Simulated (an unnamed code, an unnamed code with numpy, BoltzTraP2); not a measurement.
# MgTe: band edges, effective masses and transport, part 3 of 3

Wanted: the gap, valleys, effective masses and constant-relaxation-time transport of MgTe.

unnamed code; DFT LDA, scalar-relativistic, plane waves, PAW.

So far, gap on the ground-state mesh (eV): step 2 (a first look on a coarse mesh) 0.356; step 3 (relaxing cell and atoms, k-mesh 10×10×10, smearing width 0.02 eV) 0.390; step 8 (k-mesh 10×10×10, smearing width 0.01 eV, other band count) 0.390. Also hole density-of-states mass at 300 K (m_e): step 9 (Boltzmann transport at constant relaxation time) 4.21.

### Step 10. The same bands in BoltzTraP2

A public code on the same bands checks the own sums.

This step: DFT LDA, scalar-relativistic, plane waves, PAW; rigid bands, constant relaxation time (BoltzTraP2 26.3.1).

Launch:

```console
$ btp2 -vv -n 2 interpolate -m 5 -e -0.1 -E 0.1 boltztrap.boltztrap
$ btp2 -vv -n 2 integrate interpolation.bt2 200:900:200
```

Numbers of over 12 decimals in the logs are rounded to 6 here.

The log of the run:

```text
[... loader messages cut ...]
INFO    │ successfully loaded a VASP calculation
INFO    │ Fermi energy: 0.304526
INFO    │ Number of independent second-order linear response tensors: 1
INFO    │ Nvalence (before BANDANA) = 26.0
INFO    │ BANDANA output
INFO    │ 10 0.108703 0.297276 True
INFO    │ 11 0.161849 0.297276 True
INFO    │ 12 0.190120 0.297429 True
INFO    │ 13 0.311609 0.459956 True
INFO    │ Nvalence (after BANDANA chops off low and high lying bands) = 6.0
INFO    │ there are 256 irreducible k points in the input
INFO    │ 1280 irreducible k points have been requested
INFO    │ 48 unique rotations
INFO    │ 61440 total k points in the sphere
INFO    │ 1522 irreducible k points have been generated
INFO    │ the interpolation took 0.575 s
INFO    │ about to save the results to <dir>
INFO    │ saving the results took 0.0868 s
INFO    │ successfully loaded a BT2 calculation
INFO    │ Fermi energy: 0.304526
INFO    │ sucessfully loaded interpolation.bt2
INFO    │ rebuilding the bands took 0.895 s
INFO    │ computing the DOS took 0.411 s
INFO    │ smoothing the DOS took 0.000774 s
INFO    │ Temperatures: [200. 400. 600. 800.]
INFO    │ Fermi level from DFT: 0.304526
INFO    │ Refined Fermi level: 0.305002
INFO    │ Intrinsic chemical potential for each T: [0.30500231 0.30500231 0.30737196 0.30825676]
INFO    │ Chemical potentials: [0.1320862  0.13240261 0.13271902 0.13303542 0.13335183 0.13366824
INFO    │  ...
INFO    │ computing the FD moments took 0.535 s
INFO    │ trace output file: interpolation.trace
INFO    │ conductivity/seebeck output file: interpolation.condtens
INFO    │ Hall coefficient output file: interpolation.halltens
INFO    │ JSON output file: interpolation.btj
```

It took 6.5 s on 2 threads of Intel Xeon Platinum 8375C at 2.90GHz (Ice Lake), shared host; peak memory 0.43 GiB.

Resolved: 1.6 or more steps of the interpolation mesh to the thermal or Fermi wavevector, and some 400 points in the thermal shell; interpolated between the rows of .condtens and .halltens to the stated doping; x, y and z agree. Transport, by row, the first 40 of 48 rows:

```csv
T (K),"doping (cm^-3, + holes)",mu - E_VBM (eV),S x (uV/K),sigma/tau x (1/(Ω m s)),kappa_e/tau x (W/(m K s)),"R_H xyz, B along z (cm³/C)",resolved by the mesh
200,-1.00e21,1.006,-9.1,8.48e19,4.55e14,-0.00624,no
200,-3.00e20,0.6922,-25.8,3.38e19,1.56e14,-0.0185,no
200,-1.00e20,0.5387,-48,1.22e19,5.23e13,-0.0574,no
200,-3.00e19,0.4513,-98.6,3.96e18,1.46e13,-0.186,no
200,-1.00e19,0.4092,-164.7,1.26e18,5.37e12,-0.594,no
200,-1.00e18,0.3585,-346.1,1.31e17,4.92e11,-5.69,no
200,1.00e18,0.0867,567,6.85e16,2.38e11,5.13,no
200,1.00e19,0.0461,369.4,6.84e17,2.40e12,0.506,no
200,3.00e19,0.0254,277.1,2.04e18,7.27e12,0.165,no
200,1.00e20,-9.00e-4,183.5,6.41e18,2.45e13,0.0485,no
200,3.00e20,-0.0337,116.2,1.72e19,6.80e13,0.0154,no
200,1.00e21,-0.101,54.2,4.78e19,2.44e14,0.00453,no
400,-1.00e21,1.004,-22.9,8.93e19,8.97e14,-0.00571,yes
400,-3.00e20,0.6886,-44.8,3.27e19,3.00e14,-0.0191,no
400,-1.00e20,0.5321,-87.7,1.17e19,1.03e14,-0.0591,no
400,-3.00e19,0.4371,-159,3.70e18,2.91e13,-0.195,no
400,-1.00e19,0.3823,-243.8,1.25e18,9.52e12,-0.584,no
400,-1.00e18,0.297,-400.4,1.36e17,3.25e12,-5.21,no
400,1.00e18,0.1953,510.8,6.88e16,5.03e12,2.4,yes
400,1.00e19,0.1174,458.3,5.80e17,4.40e12,0.468,yes
400,3.00e19,0.0784,366.2,1.73e18,1.17e13,0.156,yes
400,1.00e20,0.033,265.9,5.64e18,3.85e13,0.0462,yes
400,3.00e20,-0.0157,179.3,1.62e19,1.15e14,0.0149,yes
400,1.00e21,-0.0956,97,4.92e19,3.98e14,0.00424,yes
600,-1.00e21,1.001,-34.6,9.00e19,1.30e15,-0.00563,yes
600,-3.00e20,0.6824,-67.8,3.21e19,4.33e14,-0.0192,no
600,-1.00e20,0.5206,-123.1,1.15e19,1.45e14,-0.0588,no
600,-3.00e19,0.4141,-203.4,3.62e18,4.80e13,-0.194,yes
600,-1.00e19,0.3466,-264.4,1.32e18,3.52e13,-0.522,no
600,-1.00e18,0.28,-153.6,5.11e17,6.28e13,-0.969,no
600,1.00e18,0.2595,-19.4,4.43e17,7.15e13,-0.766,no
600,1.00e19,0.1977,371.8,6.53e17,5.24e13,0.177,yes
600,3.00e19,0.143,396.3,1.63e18,3.44e13,0.136,yes
600,1.00e20,0.0778,311.6,5.26e18,5.81e13,0.0442,yes
600,3.00e20,0.0116,222.7,1.54e19,1.61e14,0.0146,yes
600,1.00e21,-0.0844,131.9,4.82e19,5.53e14,0.00419,yes
800,-1.00e21,0.9956,-46.3,8.98e19,1.70e15,-0.00561,yes
800,-3.00e20,0.6735,-88.8,3.16e19,5.52e14,-0.0193,yes
800,-1.00e20,0.5045,-150.8,1.14e19,2.01e14,-0.0581,no
800,-3.00e19,0.3894,-207.4,3.91e18,1.38e14,-0.168,yes
```

Where its mesh resolves the carriers it lies within 3 µV/K of the own sums, in the mean over directions.

### Step 11. Transport again, with the gap or the interpolation changed

Another number of star functions tests whether the interpolation has settled.

This step: DFT LDA, scalar-relativistic, plane waves, PAW (unnamed code with numpy post-processing).

This step gave:

| Property | Result |
| --- | --- |
| hole density-of-states mass at 300 K | 4.25 m_e, all valleys |
| electron density-of-states mass at 300 K | 0.49 m_e, all valleys; rough where light |

Mean of the diagonal. Seebeck coefficient against n-type doping:

```csv
n-type doping (cm^-3),300 K (μV/K),600 K (μV/K),900 K (μV/K)
1.0e17,-549,-99.4,-63.5
1.0e18,-402,-153,-71.1
3.0e18,-310,-230,-87.1
1.0e19,-212,-267,-133
3.0e19,-,-205,-188
1.0e20,-67.6,-123,-160
3.0e20,-34.2,-67.8,-98.3
1.0e21,-17.7,-34.6,-51.9
```

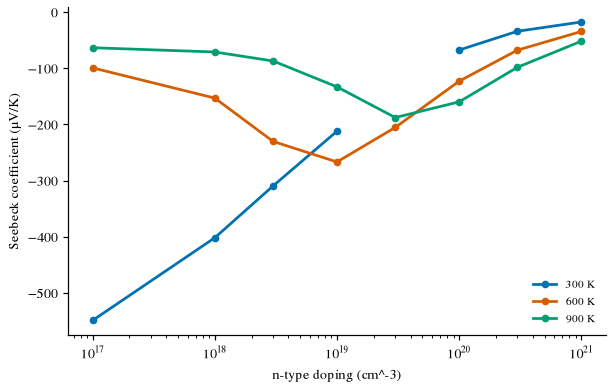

Seebeck coefficient against n-type doping.

Mean of the diagonal. Table of Seebeck coefficient by p-type doping:

```csv
p-type doping (cm^-3),300 K (μV/K),600 K (μV/K),900 K (μV/K)
1.0e17,644,-86,-61.8
1.0e18,618,-21,-54
3.0e18,526,128,-36
1.0e19,423,376,31
3.0e19,330,397,194
1.0e20,232,312,314
3.0e20,150,222,264
1.0e21,74.9,132,173
```

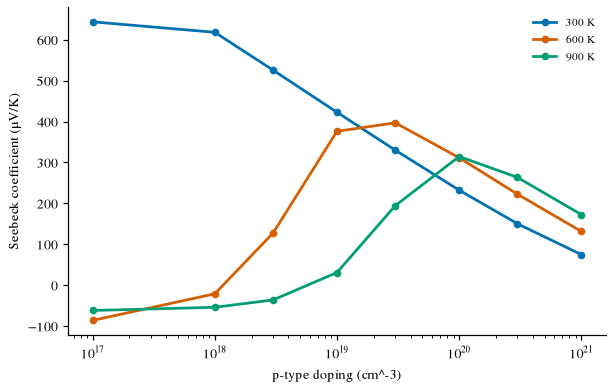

Seebeck coefficient, plotted against p-type doping.

The hot, lightly doped rows show conduction by both carriers. Its onset is set by the gap, which a semilocal level does not get right.

Settings: bands on 20×20×20 points, 683 star functions (2 a point), sums on 90×90×90; no shift of the gap.

For p-type 1e18 cm⁻³ at 900 K the Seebeck coefficient goes from -55 to -54 µV/K.

### Step 12. Outcome

| Quantity | Value |
| --- | --- |
| gap | 0.385 eV, indirect |
| valence-band maximum | Γ–K at 0.17 |
| conduction-band minimum | X |
| electron masses (mₑ) | 0.165, 0.165, 0.459 |
| electron valleys | 3 |
| hole masses (mₑ) | 0.183, 0.634, 7.29 |
| hole valleys | 12 |
| Seebeck coefficient at 300 K, n-type 1e19 cm⁻³ (x, y, z) | -211, -211, -211 µV/K |
| Seebeck coefficient at 300 K, p-type 1e19 cm⁻³ (x, y, z) | 424, 424, 424 µV/K |

In words: MgTe has an indirect gap of 0.39 eV at this level, from Γ–K at 0.17 to X, with conductivity masses of 0.21 mₑ (from the curvature) for electrons and 0.42 mₑ for holes. The conduction valley is anisotropic: its heaviest mass is 2.8 times its lightest. At 1e20 cm⁻³ and 300 K the power factor over τ is larger for holes, by a factor of 6.1; equal relaxation times are assumed, which favours heavy bands. At low doping and high temperature, carriers excited across this gap cut the Seebeck coefficient and raise the Lorenz number. BoltzTraP2 and the finer own interpolation differ by 0 µV/K in the median over 7 shared points, 3 at most. Semilocal functionals usually give gaps that are too small, and light masses that are too light along with them. Spin–orbit coupling is left out, which can shift and split bands of the heavier elements.

[Launcher and loader lines and one remark on files are left out of these logs.]

[Logs are printed without paths, hosts, clocks, repeated set-up lines and the standing remarks that a program may print on its own settings, such as how far it seeks lower states.]

[Hosts, paths, dates, database ids (printed as entryN), source tags and the programs' standing remarks are cut or masked in the printed files.]
